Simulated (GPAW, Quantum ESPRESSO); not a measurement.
# Near-edge structure at the O K edge of AlWO4 (Cmmm), part 3 of 5

Do two independent programs agree on the O K edge of AlWO4 (Cmmm)? The same cell and functional are run with XSpectra and with GPAW.

Quantum ESPRESSO 7.5 and GPAW 26.7.0; core-hole supercells, plane-wave PAW LDA.

So far. Step 2 (The field without a hole (Quantum ESPRESSO)): The mesh shows no gap, so the system is treated as a metal and the core electron is put at the Fermi level (neutral cell). Step 3 (Spectrum without a core hole, O atom 3 (Quantum …): Main maxima below 24 eV (height): 0.8 eV (1.16), 5.0 eV (1.57), 9.9 eV (1.46), 12.2 eV (2.74), 19.4 eV (0.63) and 22.7 eV (0.60).

**8. Spectrum with XCH, O atom 3 (Quantum ESPRESSO)**

Level of this step: X-ray absorption near-edge structure, plane-wave PAW LDA, one-electron final states by a Lanczos continued fraction (Quantum ESPRESSO).

The Lanczos recursion gives the spectrum without computing empty bands; each polarisation needs a run of its own on the full k mesh. xe0 is set between filled and empty states, and states below it are cut, here at the Fermi level, which holds the excited electron. The file of filecore holds the core orbital, taken from the hole-free data set.

xspectra.in reads:

```
&input_xspectra
   calculation='xanes_dipole', edge='K'
   prefix='x', outdir='tmp', xiabs=3, xe0=12.1722
   xonly_plot=.false., x_save_file='xanes.sav'
   xniter=3000, xcheck_conv=20, xerror=0.005
   xcoordcrys=.false., xepsilon(1)=1, xepsilon(2)=0, xepsilon(3)=0
/
&plot
   xnepoint=413, xemin=-10, xemax=45, terminator=.true., cut_occ_states=.true.
   xgamma=0.4
/
&pseudos
   filecore='../O.wfc'
/
&cut_occ
   cut_desmooth=0.1, cut_stepl=0.05, cut_stepu=0.05, cut_ierror=1e-5
/
7 7 7 0 0 0
```

xspectra_1.in, as its differences from xspectra.in of step 8:

```diff
@@ -5,3 +5,3 @@
    xniter=3000, xcheck_conv=20, xerror=0.005
-   xcoordcrys=.false., xepsilon(1)=1, xepsilon(2)=0, xepsilon(3)=0
+   xcoordcrys=.false., xepsilon(1)=0, xepsilon(2)=1, xepsilon(3)=0
 /
```

xspectra_2.in, as its differences from xspectra_1.in of step 8:

```diff
@@ -5,3 +5,3 @@
    xniter=3000, xcheck_conv=20, xerror=0.005
-   xcoordcrys=.false., xepsilon(1)=0, xepsilon(2)=1, xepsilon(3)=0
+   xcoordcrys=.false., xepsilon(1)=0, xepsilon(2)=0, xepsilon(3)=1
 /
```

Launch:

```
OMP_NUM_THREADS=1 mpirun --oversubscribe --bind-to none -np 4 xspectra.x -nk 4 -in xspectra.in > xspectra.out
```

Numbers of over 12 decimals in the logs are rounded to 6 here.

The program printed:

```text
     [... banner and references ...]
Reading input_file

     calculation: xanes_dipole

     xepsilon  [cartesian coordinates]:   1.000000   0.000000   0.000000

     xonly_plot: FALSE
        => complete calculation: Lanczos + spectrum plot

     filecore (core-wavefunction file): ../O.wfc

     main plot parameters:
        cut_occ_states: TRUE
        gamma_mode:  constant
        -> using xgamma [eV]:  0.40
        xemin [eV]: -10.00
        xemax [eV]:  45.00
        xnepoint:  413
        xe0 [eV]:  12.172200 (energy zero read in input file)

     WARNING: variable ef_r is obsolete

                      Reading SCF save directory: x.save

     tmp/x.save/

     Exchange-correlation= PZ
                           (   1   1   0   0   0   0   0)

     G-vector sticks info

                           Getting the Fermi energy

     From SCF save directory:
        ehomo [eV]:   12.5334 (highest occupied level)
        elumo [eV]:   12.5532 (lowest occupied level)
        ef    [eV]:   12.5334

     -> ef (in eV) will be written in x_save_file

                           Energy zero of the spectrum

     -> ef will NOT be used as energy zero of the spectrum
       (because xe0 read in input file)

     G-vector sticks info

     bravais-lattice index     =            0
     lattice parameter (alat)  =      10.1867  a.u.
     unit-cell volume          =     802.6002 (a.u.)^3
     number of atoms/cell      =           12
     number of atomic types    =            4
     number of electrons       =        83.00
     number of Kohn-Sham states=           51
     kinetic-energy cutoff     =      50.0000  Ry
     charge density cutoff     =     410.0000  Ry
     Exchange-correlation= PZ
                           (   1   1   0   0   0   0   0)

     celldm(1)=  10.186722  celldm(2)=   0.000000  celldm(3)=   0.000000
     celldm(4)=   0.000000  celldm(5)=   0.000000  celldm(6)=   0.000000

     crystal axes: (cart. coord. in units of alat)
               a(1) = (   0.588384  -0.616209   0.523536 )
               a(2) = (   0.588384   0.616209   0.523536 )
               a(3) = (  -0.588384   0.616209   0.523536 )

     reciprocal axes: (cart. coord. in units 2 pi/alat)
               b(1) = ( -0.000000 -0.811413  0.955044 )
               b(2) = (  0.849784  0.811413  0.000000 )
               b(3) = ( -0.849784  0.000000  0.955044 )

     ../pp/W.lda-spn-kjpaw.UPF
     Pseudo is Projector augmented-wave + core cor, Zval = 14.0
     Shape of augmentation charge: PSQ
     Using radial grid of 1273 points,  6 beta functions with:
                l(1) =   0
                l(2) =   0
                l(3) =   1
                l(4) =   1
                l(5) =   2
[...]
Q(r) pseudized with 0 coefficients

     PseudoPot. #2 for Al:     Pseudo is Projector augmented-wave + core cor, Zval =  3.0

     ../pp/O.lda-n-kjpaw-1sch.UPF
     Pseudo is Projector augmented-wave + core cor, Zval =  7.0
     Shape of augmentation charge: PSQ
     Using radial grid of 1095 points,  4 beta functions with:
[...]
Q(r) pseudized with 0 coefficients

     ../pp/O.lda-n-kjpaw.UPF
     Pseudo is Projector augmented-wave + core cor, Zval =  6.0
     Shape of augmentation charge: PSQ
     Using radial grid of 1095 points,  4 beta functions with:
[...]
l(2) =   0
                l(3) =   1
                l(4) =   1
     Q(r) pseudized with 0 coefficients

     atomic species   valence    mass     pseudopotential
     W                14.00     1.00000     W ( 1.00)
     Al                3.00     1.00000     Al( 1.00)
     O0                7.00     1.00000     O ( 1.00)
     O                 6.00     1.00000     O ( 1.00)

      4 Sym. Ops. (no inversion) found

   Cartesian axes

     site n.     atom                  positions (alat units)
         1        W      tau(   1) = (   0.0000000   0.0000000   0.2617680  )
         2        W      tau(   2) = (   0.0000000  -0.0000000   0.7853041  )
[...]
9        O      tau(   9) = (   0.2333490   0.6162091   0.7853041  )
        10        O      tau(  10) = (   0.8217335   0.0000000   0.7853041  )
        11        O      tau(  11) = (  -0.2333490   0.6162091   0.7853041  )
        12        O      tau(  12) = (   0.3550355   0.0000000   0.7853041  )

     number of k points=   343  Marzari-Vanderbilt smearing, width (Ry)=  0.0150

     Number of k-points >= 100: set verbosity='high' to print them.

     Dense  grid:   112429 G-vectors     FFT dimensions: (  72,  72,  72)

     Smooth grid:    38219 G-vectors     FFT dimensions: (  45,  45,  45)

     The potential is recalculated from file :
     tmp/x.save/charge-density

     Starting wfcs are   66 atomic wfcs
     Checking if some PAW data can be deallocated...

               Reading core wavefunction file for the absorbing atom

     ../O.wfc successfully read

                              Attributing the PAW radii
                     for the absorbing atom [units: Bohr radius]

        PAW proj 1: r_paw(l= 0)= 1.95  (1.5*r_cut)
        PAW proj 2: r_paw(l= 0)= 1.95  (1.5*r_cut)
        PAW proj 3: r_paw(l= 1)= 2.03  (1.5*r_cut)
        PAW proj 4: r_paw(l= 1)= 2.03  (1.5*r_cut)

        NB: The calculation will not necessary use all these r_paw values.
            - For a edge in the electric-dipole approximation,
              only the r_paw(l=1) values are used.
            - For a K edge in the electric-quadrupole approximation,
              only the r_paw(l=2) values are used.

            - For a L2 or L3 edge in the electric-quadrupole approximation,

              all projectors (s, p and d) are used.

                          Starting XANES calculation
                     in the electric dipole approximation

     Method of calculation based on the Lanczos recursion algorithm
        - STEP 1: Construction of a kpoint-dependent Lanczos basis,
          in which the Hamiltonian is tridiagonal (each 'iter'
          corresponds to the calculation of one more Lanczos vector)
        - STEP 2: Calculation of the cross-section as a continued fraction
          averaged over the k-points.

     ... Begin STEP 1 ...

        Radial transition matrix element(s) used in the calculation of the
        initial vector of the Lanczos basis (|tilde{phi}_abs> normalized)
        | For PAW proj. (l=1) #1: radial matrix element =   0.161351071
        | For PAW proj. (l=1) #2: radial matrix element =   0.207521030

NB: the    86 k-point are not all listed below because npool=  4
        |-------------------------------------------------------------
        ! k-point #     1:  ( 0.0000,  0.0000,  0.0000),  0.0058,   1
        |-------------------------------------------------------------
 okvan= T
        |   Norm of the initial Lanczos vector: 0.11106942E+00
        |   Estimated error at iter     20:   1.00548102
        |   Estimated error at iter     40:   0.73536736
        |   Estimated error at iter     60:   0.19929774
        |   Estimated error at iter     80:   0.26989449
        |   Estimated error at iter    100:   0.09461059
[...]
!   => CONVERGED at iter    220 with error=  0.00379733
        |-------------------------------------------------------------
        ! k-point #     2:  (-0.1214,  0.0000,  0.1364),  0.0058,   1
        |-------------------------------------------------------------
 okvan= T
        |   Norm of the initial Lanczos vector: 0.11108450E+00
[...]
!   => CONVERGED at iter    420 with error=  0.00208785
        |-------------------------------------------------------------
     [... 83 further k-points ...]
        ! k-point #    86:  ( 0.4856,  0.4637,  0.2729),  0.0058,   1
        |-------------------------------------------------------------
 okvan= T
        |   Norm of the initial Lanczos vector: 0.11106478E+00
[...]
|   Estimated error at iter    380:   0.01127473
        |   Estimated error at iter    400:   0.00894493
        |   Estimated error at iter    420:   0.00951262
        !   => CONVERGED at iter    440 with error=  0.00405441

     Results of STEP 1 successfully written in x_save_file
     x_save_file name:
     ->  xanes.sav
     x_save_file version:  2

     ... End STEP 1 ...

     ... Begin STEP 2 ...

     The spectrum is calculated using the following parameters:
        xe0 [eV]:   12.1722
        the occupied states are elimintate from the spectrum
        xemin [eV]: -10.00
        xemax [eV]:  45.00
        xnepoint:  413
        constant broadening parameter [eV]:    0.400
        Core level energy [eV]:  -543.1
         (from electron binding energy of neutral atoms in X-ray data booklet)

     Cross-section successfully written in xanes.dat

     ... End STEP 2 ...

                                END JOB XSpectra
```

Run time: 9 min. Hardware: 4 MPI ranks of Arm Neoverse V1, shared host; peak memory 0.19 GiB; 36 min of CPU time.

The O K spectrum, O atom 3, excited-electron core hole (neutral cell) (energy from the energy zero of the input (xe0, at the border of filled and empty states); intensity scaled to a mean of 1 over the first 20 eV; the points at xe0, where the cut of filled states can leave a spike, are interpolated; polarised curves are means over the symmetry-equivalent atoms):

| E (eV) | isotropic | ε ∥ x | ε ∥ y | ε ∥ z |
| --- | --- | --- | --- | --- |
| -2.0 | 0.06 | 0.08 | 0.05 | 0.05 |
| -0.5 | 0.24 | 0.44 | 0.13 | 0.15 |
| 1.0 | 0.63 | 0.93 | 0.40 | 0.55 |
| 2.5 | 0.48 | 0.21 | 0.33 | 0.89 |
| 4.0 | 1.69 | 0.19 | 2.16 | 2.73 |
| 5.5 | 1.00 | 0.25 | 1.55 | 1.20 |
| 7.0 | 1.26 | 1.20 | 1.83 | 0.74 |
| 8.5 | 1.80 | 1.29 | 3.04 | 1.08 |
| 10.0 | 1.60 | 1.53 | 1.47 | 1.79 |
| 11.5 | 2.06 | 1.73 | 2.41 | 2.04 |
| 13.0 | 0.74 | 0.50 | 0.82 | 0.89 |
| 14.5 | 0.60 | 0.68 | 0.29 | 0.83 |
| 16.0 | 0.41 | 0.44 | 0.33 | 0.47 |
| 17.5 | 0.42 | 0.44 | 0.41 | 0.40 |
| 19.0 | 0.60 | 0.78 | 0.63 | 0.39 |
| 20.5 | 0.57 | 0.86 | 0.40 | 0.45 |
| 22.0 | 0.57 | 1.01 | 0.35 | 0.36 |
| 23.5 | 0.43 | 0.46 | 0.50 | 0.34 |
| 25.0 | 0.47 | 0.34 | 0.76 | 0.31 |
| 26.5 | 0.60 | 0.41 | 1.06 | 0.34 |
| 28.0 | 0.48 | 0.50 | 0.59 | 0.36 |
| 29.5 | 0.81 | 0.80 | 0.89 | 0.74 |
| 31.0 | 1.22 | 0.86 | 1.44 | 1.35 |

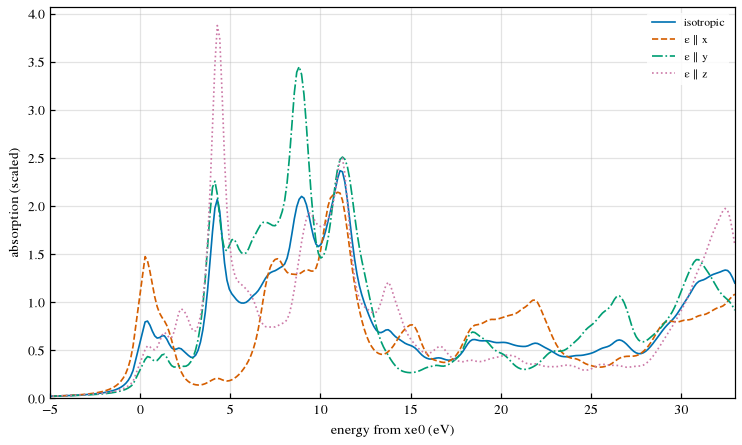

The O K edge, O atom 3, excited-electron core hole (neutral cell): main maxima at 4.3, 9.0 and 11.1 eV.

Main maxima below 24 eV (height): 0.4 eV (0.80), 4.3 eV (2.07), 9.0 eV (2.10), 11.1 eV (2.37) and 18.6 eV (0.61). 

The total-energy difference is 534.59 eV. One term is added: -8.83 eV, since the hole is spin-paired here and a spin-polarised one costs that much less in the free atom (computed apart). The photon energy is then 525.76 eV. The functional leaves an error in such absolute values: in the free atom LDA prices this hole 4.1 eV below PBE (computed apart), and PBE is itself good to a few eV.

**9. Another broadening**

The final state's lifetime shortens with energy, so measured features broaden above the edge; the saved Lanczos coefficients are redrawn with a width that grows.

xspectra_plot.in reads:

```
&input_xspectra
   calculation='xanes_dipole', edge='K'
   prefix='x', outdir='tmp', xiabs=3, xe0=12.1722
   xonly_plot=.true., x_save_file='xanes.sav'
   xniter=3000, xcheck_conv=20, xerror=0.005
   xcoordcrys=.false., xepsilon(1)=1, xepsilon(2)=0, xepsilon(3)=0
/
&plot
   xnepoint=413, xemin=-10, xemax=45, terminator=.true., cut_occ_states=.true.
   gamma_mode='variable', gamma_energy(1)=4, gamma_energy(2)=25, gamma_value(1)=0.3, gamma_value(2)=2.5
/
&pseudos
   filecore='../O.wfc'
/
&cut_occ
   cut_desmooth=0.1, cut_stepl=0.05, cut_stepu=0.05, cut_ierror=1e-5
/
7 7 7 0 0 0
```

Launch:

```
OMP_NUM_THREADS=1 xspectra.x -in xspectra_plot.in > xspectra_plot.out
```

The program printed:

```text
     [... banner and references ...]
Reading input_file
     -------------------------------------------------------------------------

     calculation: xanes_dipole

     xonly_plot: TRUE
        => only the spectrum plot

     main plot parameters:
        cut_occ_states: TRUE
        gamma_mode:  variable
        -> first, constant up to point ( 4.00, 0.30) [eV]
        -> then, linear up to point (25.00, 2.50) [eV]
        -> finally, constant up to xemax
        xemin [eV]: -10.00
        xemax [eV]:  45.00
        xnepoint:  413
[...]
xemin [eV]: -10.00
        xemax [eV]:  45.00
        xnepoint:  413
        energy-dependent broadening parameter:
         -> first, constant up to point ( 4.00, 0.30) [eV]
         -> then, linear up to point (25.00, 2.50) [eV]
         -> finally, constant up to xemax
        Core level energy [eV]:  -543.1
         (from electron binding energy of neutral atoms in X-ray data booklet)

     Cross-section successfully written in xanes.dat

     -------------------------------------------------------------------------
                                END JOB XSpectra
     -------------------------------------------------------------------------
[key lines of the parts left out:]
Fermi level [eV]:  12.5334
```

Wall time 13 s (1 MPI rank); peak memory 0.06 GiB.

With a Lorentzian half width 0.3 eV up to 4 eV, rising linearly to 2.5 eV at 25 eV, the maxima are 0.3 eV (0.91), 1.3 eV (0.70), 2.1 eV (0.53), 4.3 eV (2.35), 9.0 eV (1.76) and 10.8 eV (1.74).

**10. The field without a hole (GPAW)**

The second program starts from its own ground state, on the same cell and functional.

scf.py reads:

```python
import numpy as np
from ase import Atoms
from ase.parallel import parprint, paropen
from gpaw import GPAW, PW, FermiDirac, Mixer, MixerDif, setup_paths
from gpaw.test import gen
setup_paths.insert(0, '.')
gen('O', name='nch1s', xcname='LDA', corehole=(1, 0, 0), write_xml=True)
from gpaw.mpi import world
world.barrier()

atoms = Atoms('WAlO4',
    cell=[[3.17173431, -3.32172528, 0],
     [3.17173431, 3.32172528, 0],
     [0, 0, 2.82216346]],
    scaled_positions=[[0, 0, 0.5],
     [0.5, 0.5, 0],
     [0.21529261, 0.78470739, 0],
     [0.78470739, 0.21529261, 0],
     [0.69829635, 0.69829635, 0.5],
     [0.30170365, 0.30170365, 0.5]],
    pbc=True)
atoms.calc = calc = GPAW(legacy_gpaw=True, mode=PW(500, force_complex_dtype=True), xc='LDA', setups={2: 'nch1s'},
    kpts={'size': (6, 6, 9), 'gamma': True}, occupations=FermiDirac(0.05),
    charge=0, mixer=Mixer(0.1, 5, 50), maxiter=150,
    convergence={'density': 0.0001, 'eigenstates': 1e-6}, txt='scf.txt')
energy = atoms.get_potential_energy() + calc.get_reference_energy()
ef = calc.get_fermi_level()
out = dict(energy=energy, fermi=ef, forces=atoms.get_forces().tolist())
parprint(f'all-electron energy {energy:.4f} eV, Fermi level {ef:.4f} eV')
ev = np.array([[calc.get_eigenvalues(k, s) for k in range(len(calc.get_ibz_k_points()))] for s in range(calc.get_number_of_spins())])
out['homo'], out['lumo'], out['counts'] = ev[ev < ef].max(), ev[ev > ef].min(), sorted(set((ev < ef).sum((0, 2)).tolist()))
out['filled'] = (ev[:, 0] < ef).sum(1).tolist()
import json
with paropen('out.json', 'w') as f:
    json.dump(out, f)
```

Launch:

```
OMP_NUM_THREADS=1 mpirun -n 4 gpaw python scf.py
```

The program printed:

```text
Input parameters:
  convergence: {density: 0.0001,
                eigenstates: 1e-06}
  kpts: {gamma: True,
         size: (6, 6, 9)}
  maxiter: 150
  mixer: {backend: pulay,
          beta: 0.1,
          method: separate,
          nmaxold: 5,
          weight: 50}
  mode: {ecut: 500.0,
         force_complex_dtype: True,
         name: pw}
  occupations: {fixmagmom: False,
                name: fermi-dirac,
[...]
2s(2) :    -0.872866     1.079797
*s    :     0.127134
2p(4) :    -0.337925     0.876472
*p    :     0.662075
*d    :     0.000000
--------------------------------

Diagonalizing with gridspacing h=0.050

state   all-electron     PAW
-------------------------------
2s:      -0.872866    -0.873954
2p:      -0.337925    -0.341740
*d:                    0.050276
*f:                    0.077289
-------------------------------
all-electron energy -453260.6765 eV, Fermi level 8.6013 eV
[key lines of the parts left out:]
Converged after 14 iterations.
Dipole moment: (-0.000000, 0.000000, -0.000000) |e|*Ang
Free energy:    -54.526285
Fermi level: 8.60134
```

The mesh shows no gap, so the system is treated as a metal and the core electron is put at the Fermi level (neutral cell).

(Part 3 of 5 ends here.)

[Banner, clock and machine lines of the logs are left out without a mark of their own.]

[Logs are printed without paths, hosts, clocks, repeated set-up lines and the standing remarks that a program may print on its own settings, such as how far it seeks lower states.]

[Hosts, paths, dates, database ids (printed as entryN), source tags and the programs' standing remarks are cut or masked in the printed files.]

[Lists of maxima count a maximum above −3 eV only where it reaches 4 % of the highest in the window and stands out from its surroundings by 2 % of it (1.5 % where it reaches 55 %); shoulders and weaker maxima are passed over, and of the rest the first, up to two pre-edge ones and the few strongest are named.]
